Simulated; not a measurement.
**La$_{2}$Ni$_{2}$I: single-point calculation**

La$_{2}$Ni$_{2}$I (P-6m2, 5 atoms in the cell), computed with DFT PBEsol, scalar-relativistic, plane waves, PAW, spin-polarised.

The structure derives from a Materials Project entry.

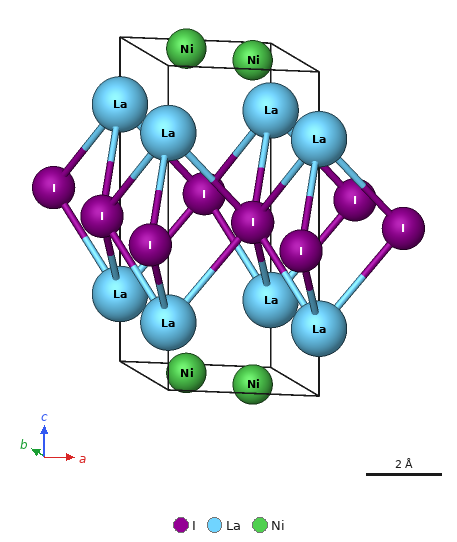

Fig. 1: The input geometry (ball-and-stick view of the cell of the calculation, seen slightly off an axis; bonded neighbours outside the cell are drawn too). An atom can appear more than once, as a periodic image.

**The input**
```yaml
crystal:
  lattice:
    - [4.13591957, 0.0, 0.0]
    - [-2.06795979, 3.58181142, 0.0]
    - [0.0, 0.0, 8.88835189]
  atoms:
    - { symbol: I, position: [0.6666666667, 0.3333333333, 0.5] }
    - { symbol: La, position: [0.0, 0.0, 0.20769344] }
    - { symbol: La, position: [0.0, 0.0, 0.79230656] }
    - { symbol: Ni, position: [0.3333333333, 0.6666666667, 0.0], spin: 2.0 }
    - { symbol: Ni, position: [0.6666666667, 0.3333333333, 0.0], spin: 2.0 }
basis:
  ecutwfc: 420
kpoints:
  mp_grid: { grid: [6, 6, 2] }
hamiltonian:
  xc: pbesol
scf:
  occupations: { method: gaussian, width: 0.1 }
  lower_state_search: "off"
output:
  forces: true
  stress: true
  eigenvalues: true
  populations: true
magnetization:
  spin_polarized: true
```

Machine: 8 threads of Arm Neoverse V1, 24 GiB of memory available, shared host.

Run as:
```bash
dft run input.yaml --threads 8 --pin off --max-ram 14336MiB --backend cpu --events-out ev --progress --plain --runs-dir out
```

**Log**
```
La: projections on atomic orbitals take those of the free atom [Kr 4d10] 4f0 5s2 5p6 5d1 6s2, of charge +0.00 (hamiltonian.pseudopotentials.projection_atoms); the dataset's partial waves leave at most 1.9e-5 of an orbital's norm unspanned inside its sphere
Engine: dft, aarch64-unknown-linux-gnu
Pseudopotentials: kind: paw
Pseudopotential: I, paw, valence charge 17, recommended cutoff 420 eV (normal), I.paw
Pseudopotential: La, paw, valence charge 11, recommended cutoff 420 eV (normal), La.paw
Pseudopotential: Ni, paw, valence charge 18, recommended cutoff 420 eV (normal), Ni.paw
Functional definition: PBEsol
  exchange = pbesol_x
  correlation = pbesol_c
Crystal: 5 atoms, lattice volume = 131.673 Å³
Basis set: ecut = 420 eV, 2537 PW (Γ), exchange–correlation on 60×60×120 points (8 copies of the dense FFT grid, shifted against one another)
Bands: 48, of which v1, the nominal top of the filled ones, is band 38 counted from 1 (37 counted from 0)
Symmetry: 12 space group operations
Space group: P-6m2 (ITA 187), of the structure as read, at distance tolerance 5.1e-5 Å
Magnetic group: BNS 187.209 (UNI 1439), of the structure as read, at distance tolerance 5.1e-5 Å
k-points: 14 of 72 (time reversal used)
Non-local potential: I, projectors of the file, l = 0: 2, l = 1: 2, l = 2: 2, l = 3: 2
Non-local potential: La, projectors of the file, l = 0: 3, l = 1: 2, l = 2: 2, l = 3: 3
Non-local potential: Ni, projectors of the file, l = 0: 3, l = 1: 2, l = 2: 3, l = 3: 1
PAW form: soft (Blöchl's): semilocal exchange-correlation on the pseudo side does not see the compensation charge
PAW frozen core: I, regenerated for the run's functional, and the local potential with it (the file was generated under x = pbe(κ = 0.804, μ = 0.2195149727645171), c = pbe(β = 0.06672455060314922))
PAW frozen core: La, regenerated for the run's functional, and the local potential with it (the file was generated under x = pbe(κ = 0.804, μ = 0.2195149727645171), c = pbe(β = 0.06672455060314922))
PAW frozen core: Ni, regenerated for the run's functional, and the local potential with it (the file was generated under x = pbe(κ = 0.804, μ = 0.2195149727645171), c = pbe(β = 0.06672455060314922))
PAW one-centre angular grid: I, 590 points (default); XC on 64 Gauss nodes
PAW one-centre angular grid: La, 590 points (default); XC on 64 Gauss nodes
PAW one-centre angular grid: Ni, 590 points (default); XC on 64 Gauss nodes
Initial density: superposition of atomic densities (chi_scale 0.1, normalization cell, long waves kept (reshape's long-wave potential 0.64 eV rms))
Starting moments: Σ|m| = 4 μB on 2 of 5 sites
Initial wavefunctions: pseudopotential atomic-orbital guess
Functional: x = pbesol(κ = 0.804, μ = 0.12345679012345678), c = pbesol(β = 0.046)
SCF iter   1: F=—  HF=-31416.274868 eV  |F-HF|=—  |Δ(HF+E_count)|=         —  Δρ=2.06e-1 (↑6.86e-2 ↓2.06e-1)  dr2=4.54e2  dr2_m=1.32e1  M=0.493 μB ∫|m|=0.535 μB  β_m=0.30  ethr=3.10e-3  ⟨swp⟩=8.2  Hψ=5617  notcnv=0
preconditioner: auto → Kerker (q_TF=auto, 2.484 Å⁻¹)  [metal: Δε(μ)=0.014 eV  Ē_g=9.753 eV  σ=0.100 eV  W_gap=0.08  n_scr=36 (ndim 8)  ℏωp=21.7 eV  f_vac=0.000  D(μ)=4.43/eV (n_scr^D=36)]
spin=Collinear: Kerker preconditioning applied to the charge; magnetization (m = ρ↑ − ρ↓) channel mixes plain (no charge-response kernel on spin).
SCF iter   2: F=—  HF=-31391.819104 eV  |F-HF|=—  |Δ(HF+E_count)|=    2.45e1  Δρ=1.11e-1 (↑1.11e-1 ↓1.07e-1)  dr2=2.89e2  dr2_m=9.27e0  M=1.090 μB ∫|m|=1.292 μB  β_m=0.30  ethr=3.10e-3  ⟨swp⟩=5.6  Hψ=3680  notcnv=1  defer=129
Mixer restart at iter 2: flushing history
spin-set hold released at iteration 2 (the charge has settled, or the pull on large starting moments outlasts its swing): the magnetisation degrees of freedom join the quasi-Newton model from the next iteration; the mixer history was flushed
SCF iter   3: F=—  HF=-31379.542314 eV  |F-HF|=—  |Δ(HF+E_count)|=    1.23e1  Δρ=8.75e-2 (↑7.87e-2 ↓8.75e-2)  dr2=1.39e2  dr2_m=6.12e0  M=0.455 μB ∫|m|=0.803 μB  β_m=0.65  ethr=3.10e-3  ⟨swp⟩=7.7  Hψ=4964  notcnv=0  defer=114
SCF iter   4: F=—  HF=-31374.614298 eV  |F-HF|=—  |Δ(HF+E_count)|=    4.93e0  Δρ=1.66e-1 (↑1.64e-1 ↓1.66e-1)  dr2=1.25e2  dr2_m=1.58e-2  M=0.031 μB ∫|m|=0.688 μB  β_m=0.45  ethr=3.10e-3  ⟨swp⟩=10.0  Hψ=5830  notcnv=0  defer=86
SCF iter   5: F=—  HF=-31370.945324 eV  |F-HF|=—  |Δ(HF+E_count)|=    3.67e0  Δρ=6.83e-2 (↑4.90e-2 ↓6.83e-2)  dr2=2.17e1  dr2_m=1.24e-1  M=-0.198 μB ∫|m|=0.385 μB  β_m=0.36  ethr=3.10e-3  ⟨swp⟩=7.3  Hψ=4250  notcnv=0  defer=48
SCF iter   6: F=—  HF=-31369.320886 eV  |F-HF|=—  |Δ(HF+E_count)|=    1.62e0  Δρ=3.11e-2 (↑2.39e-2 ↓3.11e-2)  dr2=8.01e0  dr2_m=2.39e-2  M=-0.174 μB ∫|m|=0.345 μB  β_m=0.59  ethr=3.10e-3  ⟨swp⟩=3.3  Hψ=2248  notcnv=0  defer=92
SCF iter   7: F=—  HF=-31368.569585 eV  |F-HF|=—  |Δ(HF+E_count)|=   7.51e-1  Δρ=8.97e-3 (↑8.97e-3 ↓7.88e-3)  dr2=1.31e0  dr2_m=2.61e-3  M=-0.198 μB ∫|m|=0.223 μB  β_m=0.65  ethr=3.10e-3  ⟨swp⟩=4.8  Hψ=2305  notcnv=0  defer=92
SCF iter   8: F=—  HF=-31368.774214 eV  |F-HF|=—  |Δ(HF+E_count)|=   2.05e-1  Δρ=4.78e-2 (↑4.78e-2 ↓4.65e-2)  dr2=1.01e1  dr2_m=2.26e-3  M=-0.221 μB ∫|m|=0.223 μB  β_m=0.41  ethr=1.75e-3  ⟨swp⟩=5.3  Hψ=2540  notcnv=0  defer=90  recentre
SCF iter   9: F=—  HF=-31368.412637 eV  |F-HF|=—  |Δ(HF+E_count)|=   3.62e-1  Δρ=1.63e-2 (↑1.58e-2 ↓1.63e-2)  dr2=1.54e0  dr2_m=2.39e-3  M=-0.191 μB ∫|m|=0.193 μB  β_m=0.45  ethr=1.75e-3  ⟨swp⟩=4.2  Hψ=2058  notcnv=0  defer=88
SCF iter  10: F=—  HF=-31368.301699 eV  |F-HF|=—  |Δ(HF+E_count)|=   1.11e-1  Δρ=1.00e-2 (↑1.00e-2 ↓4.71e-3)  dr2=2.55e-1  dr2_m=1.02e-2  M=-0.138 μB ∫|m|=0.145 μB  β_m=0.53  ethr=1.75e-3  ⟨swp⟩=4.9  Hψ=2115  notcnv=0  defer=93
SCF iter  11: F=—  HF=-31368.307811 eV  |F-HF|=—  |Δ(HF+E_count)|=   6.11e-3  Δρ=1.07e-2 (↑1.07e-2 ↓6.49e-3)  dr2=4.42e-1  dr2_m=5.61e-3  M=-0.099 μB ∫|m|=0.110 μB  β_m=0.76  ethr=3.40e-4  ⟨swp⟩=4.3  Hψ=1734  notcnv=0  defer=95
SCF iter  12: F=—  HF=-31368.295332 eV  |F-HF|=—  |Δ(HF+E_count)|=   1.25e-2  Δρ=7.58e-3 (↑7.58e-3 ↓5.21e-3)  dr2=2.45e-1  dr2_m=1.80e-3  M=-0.045 μB ∫|m|=0.068 μB  β_m=0.67  ethr=3.40e-4  ⟨swp⟩=3.3  Hψ=1521  notcnv=0  defer=96
SCF iter  13: F=—  HF=-31368.282405 eV  |F-HF|=—  |Δ(HF+E_count)|=   1.29e-2  Δρ=1.87e-3 (↑1.87e-3 ↓5.89e-4)  dr2=1.04e-2  dr2_m=5.75e-4  M=-0.027 μB ∫|m|=0.047 μB  β_m=0.84  ethr=3.26e-4  ⟨swp⟩=2.2  Hψ=1883  notcnv=0  defer=105
SCF iter  14: F=—  HF=-31368.282302 eV  |F-HF|=—  |Δ(HF+E_count)|=   1.03e-4  Δρ=1.53e-3 (↑1.53e-3 ↓1.04e-3)  dr2=8.42e-3  dr2_m=7.87e-5  M=-0.007 μB ∫|m|=0.017 μB  β_m=0.65  ethr=1.39e-5  ⟨swp⟩=2.0  Hψ=2033  notcnv=0  defer=102
SCF iter  15: F=—  HF=-31368.281954 eV  |F-HF|=—  |Δ(HF+E_count)|=   3.48e-4  Δρ=7.35e-4 (↑4.64e-4 ↓7.35e-4)  dr2=1.72e-3  dr2_m=2.33e-5  M=-0.002 μB ∫|m|=0.011 μB  β_m=0.69  ethr=1.12e-5  ⟨swp⟩=2.0  Hψ=1533  notcnv=0  defer=102
SCF iter  16: F=—  HF=-31368.281958 eV  |F-HF|=—  |Δ(HF+E_count)|=   3.95e-6  Δρ=6.26e-4 (↑6.26e-4 ↓5.11e-4)  dr2=1.48e-3  dr2_m=7.60e-6  M=-0.001 μB ∫|m|=0.007 μB  β_m=0.47  ethr=2.29e-6  ⟨swp⟩=2.0  Hψ=1623  notcnv=0  defer=102
SCF iter  17: F=—  HF=-31368.281898 eV  |F-HF|=—  |Δ(HF+E_count)|=   6.00e-5  Δρ=3.36e-4 (↑3.36e-4 ↓2.41e-4)  dr2=4.40e-4  dr2_m=2.77e-6  M=0.001 μB ∫|m|=0.005 μB  β_m=0.53  ethr=1.97e-6  ⟨swp⟩=1.4  Hψ=1333  notcnv=0  defer=102
SCF iter  18: F=—  HF=-31368.281874 eV  |F-HF|=—  |Δ(HF+E_count)|=   2.35e-5  Δρ=7.50e-5 (↑7.50e-5 ↓3.10e-5)  dr2=1.29e-5  dr2_m=8.53e-7  M=0.001 μB ∫|m|=0.003 μB  β_m=0.69  ethr=5.86e-7  ⟨swp⟩=1.6  Hψ=1335  notcnv=0  defer=102
SCF iter  19: F=—  HF=-31368.281880 eV  |F-HF|=—  |Δ(HF+E_count)|=   5.09e-6  Δρ=1.93e-5 (↑1.60e-5 ↓1.93e-5)  dr2=1.65e-6  dr2_m=3.08e-8  M=0.002 μB ∫|m|=0.002 μB  β_m=0.77  ethr=1.72e-8  ⟨swp⟩=2.0  Hψ=2210  notcnv=0  defer=102
SCF iter  20: F=—  HF=-31368.281879 eV  |F-HF|=—  |Δ(HF+E_count)|=   2.45e-8  Δρ=8.91e-6 (↑8.68e-6 ↓8.91e-6)  dr2=3.40e-7  dr2_m=1.07e-9  M=0.002 μB ∫|m|=0.002 μB  β_m=0.77  ethr=2.20e-9  ⟨swp⟩=2.0  Hψ=1886  notcnv=0  defer=102
SCF iter  21: F=—  HF=-31368.281879 eV  |F-HF|=—  |Δ(HF+E_count)|=   1.01e-9  Δρ=4.65e-6 (↑4.65e-6 ↓4.56e-6)  dr2=1.06e-7  dr2_m=6.30e-10  M=0.001 μB ∫|m|=0.001 μB  β_m=0.79  ethr=4.53e-10  ⟨swp⟩=1.9  Hψ=1565  notcnv=0  defer=102
iter 22 did not close the SCF: its close was put off for a magnetic moment that had not settled (scf_convergence_deferred on its scf_iter line)
SCF iter  22: F=-31368.281879 eV  HF=-31368.281879 eV  |F-HF|=2.47e-10  |Δ(HF+E_count)|=   3.49e-9  Δρ=1.05e-6 (↑1.05e-6 ↓8.80e-7)  dr2=3.65e-9  dr2_m=4.90e-10  M=0.001 μB ∫|m|=0.001 μB  β_m=0.84  ethr=1.33e-10  ⟨swp⟩=20.6  Hψ=8898  notcnv=0
iter 23 did not close the SCF: its close was put off for a magnetic moment that had not settled (scf_convergence_deferred on its scf_iter line)
SCF iter  23: F=-31368.281879 eV  HF=-31368.281880 eV  |F-HF|=7.96e-9  |Δ(HF+E_count)|=   4.67e-9  Δρ=1.44e-6 (↑1.44e-6 ↓1.43e-6)  dr2=9.63e-9  dr2_m=3.77e-10  M=0.001 μB ∫|m|=0.001 μB  β_m=0.84  ethr=4.87e-12  ⟨swp⟩=2.0  Hψ=3618  notcnv=0
iter 24 did not close the SCF: its close was put off for a magnetic moment that had not settled (scf_convergence_deferred on its scf_iter line)
SCF iter  24: F=-31368.281879 eV  HF=-31368.281880 eV  |F-HF|=9.41e-9  |Δ(HF+E_count)|=   5.41e-9  Δρ=1.57e-6 (↑1.57e-6 ↓1.57e-6)  dr2=1.04e-8  dr2_m=2.26e-10  M=0.001 μB ∫|m|=0.001 μB  β_m=0.74  ethr=4.87e-12  ⟨swp⟩=2.0  Hψ=3787  notcnv=0
iter 25 did not close the SCF: its close was put off for a magnetic moment that had not settled (scf_convergence_deferred on its scf_iter line)
SCF iter  25: F=-31368.281880 eV  HF=-31368.281880 eV  |F-HF|=5.97e-10  |Δ(HF+E_count)|=   1.44e-9  Δρ=6.81e-7 (↑6.81e-7 ↓5.89e-7)  dr2=1.25e-9  dr2_m=1.72e-10  M=0.001 μB ∫|m|=0.001 μB  β_m=0.75  ethr=4.87e-12  ⟨swp⟩=2.0  Hψ=3263  notcnv=0
iter 26 did not close the SCF: its close was put off for a magnetic moment that had not settled (scf_convergence_deferred on its scf_iter line)
SCF iter  26: F=-31368.281880 eV  HF=-31368.281880 eV  |F-HF|=7.25e-9  |Δ(HF+E_count)|=   3.15e-9  Δρ=1.31e-6 (↑1.31e-6 ↓1.24e-6)  dr2=7.49e-9  dr2_m=8.88e-11  M=0.001 μB ∫|m|=0.001 μB  β_m=0.61  ethr=1.67e-12  ⟨swp⟩=2.0  Hψ=3435  notcnv=0  recentre
SCF iter  27: F=-31368.281880 eV  HF=-31368.281880 eV  |F-HF|=9.60e-10  |Δ(HF+E_count)|=   2.32e-9  Δρ=5.22e-7 (↑5.22e-7 ↓4.07e-7)  dr2=1.03e-9  dr2_m=1.69e-11  M=0.000 μB ∫|m|=0.000 μB  ethr=1.67e-12  ⟨swp⟩=1.9  Hψ=3912  notcnv=0
WARN: the starting moments were not kept: the SCF closed with an absolute magnetisation of 1.6e-4 μB, where they sum to 4 μB in size (2 sites). That is at most 0.1 of that sum. Measured as dr2_m measures the in/out step, that magnetisation stands 1.0e-9 eV from none, at or under the dr2_threshold of 1.0e-7 eV: it is no larger than a step whose dr2_m would equal this threshold. The system may hold no moment; this SCF shows only that its start led to no more than that. To try another start: raise the starting moments (crystal.atoms[].spin, magnetization.per_species, magnetization.initial_magnetization, or on a non-collinear deck that types none of these the spinor_matrix: blocks that start its atoms; where the total moment is fixed, keep their sum and leave initial_magnetization as it is; typed ones take the place of any that the run laid by itself, positive ones on a crystal's lanthanoids without a Hubbard term where scf.initial_density.shell_occupations: [] is typed) or, if the notice of its spin-set hold's release reads "site moments contracting" or "site moments show no strong build", lengthen the hold (scf.mixing.spin_hold: { on: { confirm: 4 } }). Each may lead to a state that holds a moment. A second SCF, from the converged charge density, with the starting moments and any scf.initial_density.shell_occupations laid on it anew, would have followed, and was not run: the deck does not ask for one (magnetization.retry_lost_moments is false, the default). To let it run, set magnetization.retry_lost_moments: true and run the deck again, where that key's refused combinations let it; where memory then withholds it, that run's warning says so.
SCF 1 converged in 27 iterations: F = -31368.281880 eV  dr2 = 1.03e-9
  greatest PAW one-centre occupation: 1.001 electrons in one spin orbital (limit 2), on the Ni atom at site 4 (counted from 0), in its partial waves of l = 1
```

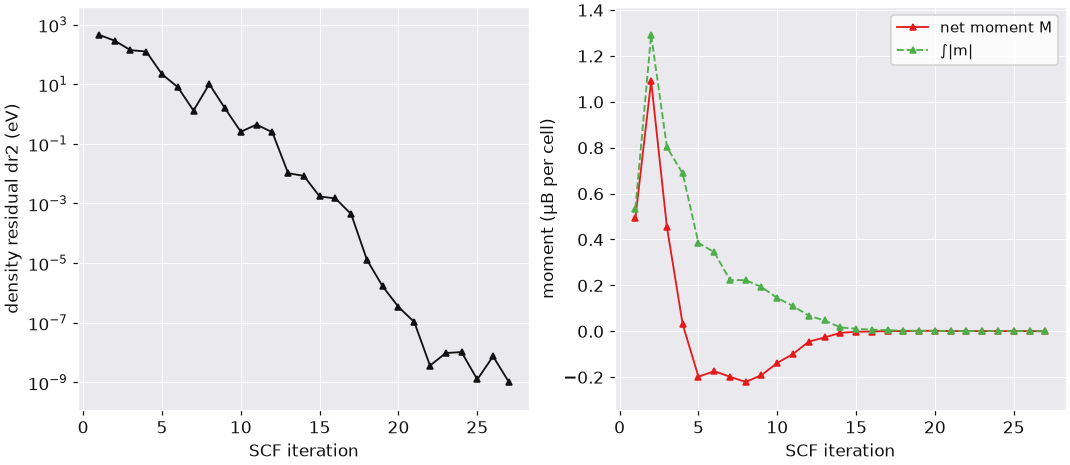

Fig. 2: Convergence of the self-consistent field: density residual dr2 and magnetic moment against the SCF iteration. The residual falls unevenly and jumps up by a factor of two or more 3 times on the way down. The net moment goes from 0.5 to 0.0 μB per cell, with excursions between −0.2 and 1.1 on the way, and ∫|m| falls to zero.

```
SCF converged after 27 iterations
Magnetization: 0.0002 μB (37.5001 up, 37.4999 down)
Absolute magnetization: 0.0002 μB (∫|ρ↑−ρ↓|, with the PAW one-centre terms)
Spin contamination: 0.0000 ħ² per cell (⟨S²⟩ above its minimum at these occupations)
Per-site moments (μB) at R_I (Å): [(1.7594456754963285e-6, 1.4556159835663915), (2.169559612110729e-5, 1.2450294846605234), (2.169559612146968e-5, 1.2450294846605232), (9.135901606698927e-6, 0.9849981398990165), (8.688121281595883e-6, 0.9849981398990165)]
Free energy (F): -31368.281880 eV
Harris-Foulkes:  -31368.281880 eV  (|F-HF|=9.60e-10)
Internal energy: -31368.245204 eV  (E = F + TS)
E sigma→0 (E₀):  -31368.263542 eV
Entropy (-TS):   -0.036676 eV (-7.335 meV/atom)
Fermi energy:    11.758326 eV
--- Per-component energies (eV) ---
  E_band       = -1185.700240
  E_kinetic    = 1141.391752
  E_local      = -15106.128630  (includes V_loc(G=0)·N_el)
  E_nonlocal   = 1381.656428
  E_hartree    = 6819.825204
  E_xc         = -571.652998
  E_vxc        = -640.059395  (∫ρ·V_xc dr)
  E_paw        = -18588.261267  (= ΣΔE_a)
  E_vpaw       = -1602.214701  (= ΣTr[D̂ρ^β])
  E_aug_tail   = 0.001044  (compensation charges beyond the density's cutoff)
  E_ewald      = -6446.222475
  E_core_change = 1.145739  (= ΣΔE_core)
  E_smearing   = -0.036676  (= −TS)
  E_closure    = -0.000000  (closes the sum)
  Σ components = -31368.281880   (vs F -31368.281880, Δ=0.00e0)
--- Forces (eV/Å), atoms counted from 1 ---
  atom   1  I      0.00000000     0.00000000     0.00000000
  atom   2  La     0.00000000     0.00000000    -0.01072662
  atom   3  La     0.00000000     0.00000000     0.01072662
  atom   4  Ni     0.00000000     0.00000000     0.00000000
  atom   5  Ni     0.00000000    -0.00000000     0.00000000
  max |Σ_I F_I| component: 3.01e-17 eV/Å
--- Stress (GPa, compression-positive) ---
       -3.241417       0.000000       0.000000
        0.000000      -3.241417       0.000000
        0.000000       0.000000      -2.645473
  P = ⅓ Tr σ = -3.0428 GPa (-30.428 kbar)
--- Band table (eV; the first three rows and the last of 28) ---
  k-point 0 ↑: bands = ["-90.9466", "-90.9166", "-51.5565", "-51.5565", "-51.4646", "-51.4333", "-51.4333", "-51.4323", "-34.7388", "-34.7319", "-34.7319", "-34.7010", "-34.7010", "-21.0847", "-21.0423", "-5.3151", "-4.6821", "-4.5695", "-4.5695", "-4.5146", "-4.5146", "-2.5573", "6.5819", "6.7462", "8.6710", "8.6710", "8.8370", "9.2401", "9.2401", "9.4403", "9.4403", "9.7296", "9.7296", "10.5179", "10.6274", "10.6393", "10.6393", "12.2712", "12.6971", "12.6971", "13.2321", "13.2357", "13.3091", "13.3091", "13.3877", "13.4829", "13.4953", "13.4953"]
  k-point 1 ↑: bands = ["-90.9466", "-90.9166", "-51.5565", "-51.5565", "-51.4646", "-51.4333", "-51.4333", "-51.4323", "-34.7388", "-34.7319", "-34.7319", "-34.7010", "-34.7010", "-21.0838", "-21.0432", "-5.1817", "-4.8688", "-4.5672", "-4.5672", "-4.5170", "-4.5170", "-2.4858", "5.9176", "7.7211", "8.6781", "8.6781", "9.0791", "9.2919", "9.2919", "9.3965", "9.3965", "9.6777", "9.7166", "9.7166", "10.5281", "10.6498", "10.6498", "12.5486", "12.5486", "12.7975", "12.9282", "13.2787", "13.3629", "13.3986", "13.3986", "13.4892", "13.4892", "13.5518"]
  k-point 2 ↑: bands = ["-90.9449", "-90.9183", "-51.5588", "-51.5503", "-51.4633", "-51.4397", "-51.4336", "-51.4310", "-34.7387", "-34.7320", "-34.7319", "-34.7010", "-34.7008", "-21.0737", "-21.0323", "-5.2603", "-4.7249", "-4.6664", "-4.6393", "-4.5987", "-4.5451", "-2.4736", "6.7381", "6.8861", "8.0284", "8.5013", "9.0633", "9.2014", "9.2922", "9.3067", "9.3574", "9.8396", "10.0091", "10.3569", "10.3901", "10.6663", "11.1326", "12.1193", "12.5241", "12.7022", "12.7749", "13.2891", "13.3785", "13.4144", "13.4931", "13.5096", "13.5122", "13.5734"]
  k-point 13 ↓: bands = ["-90.9341", "-90.9291", "-51.5700", "-51.4963", "-51.4939", "-51.4575", "-51.4393", "-51.4200", "-34.7383", "-34.7321", "-34.7321", "-34.7005", "-34.7005", "-21.0342", "-20.9976", "-5.0350", "-4.9412", "-4.9242", "-4.9204", "-4.8575", "-4.6285", "-2.1886", "6.7553", "6.8753", "7.1090", "8.4659", "8.4954", "8.7739", "9.3897", "9.8880", "9.9219", "9.9559", "10.0035", "10.4065", "10.6243", "10.9643", "11.4751", "11.5109", "12.3433", "12.3820", "12.5666", "13.3903", "13.4167", "13.4957", "13.4973", "13.5138", "13.5251", "13.6198"]
--- Löwdin populations: 5 sites ---
  site symbol       q [e]    m [muB]
     0      I     17.0608    -0.0000
     1     La     11.0688     0.0001
     2     La     11.0688     0.0001
     3     Ni     17.7136     0.0000
     4     Ni     17.7047     0.0000
  spilling = 0.005112 (of n_electrons = 75.000000)
```

**Summary**

```tsv
quantity	value
outcome	converged
space group (tolerance 0.01 Å)	P-6m2 (187)
electrons treated	75
free energy	−31368.2819 eV
Fermi energy	11.758 eV
gap on the k-point mesh	none (metallic)
net moment of the cell	0.00 μB
integrated absolute moment	0.00 μB
pressure	−3.04 GPa
largest force (length of the vector)	0.011 eV/Å
wall time	8.2 s (CPU time 59 s)
peak memory	0.68 GiB
```

**Remarks**

The electronic state found may not be the lowest one. Warnings of the run: some starting moments were not kept.
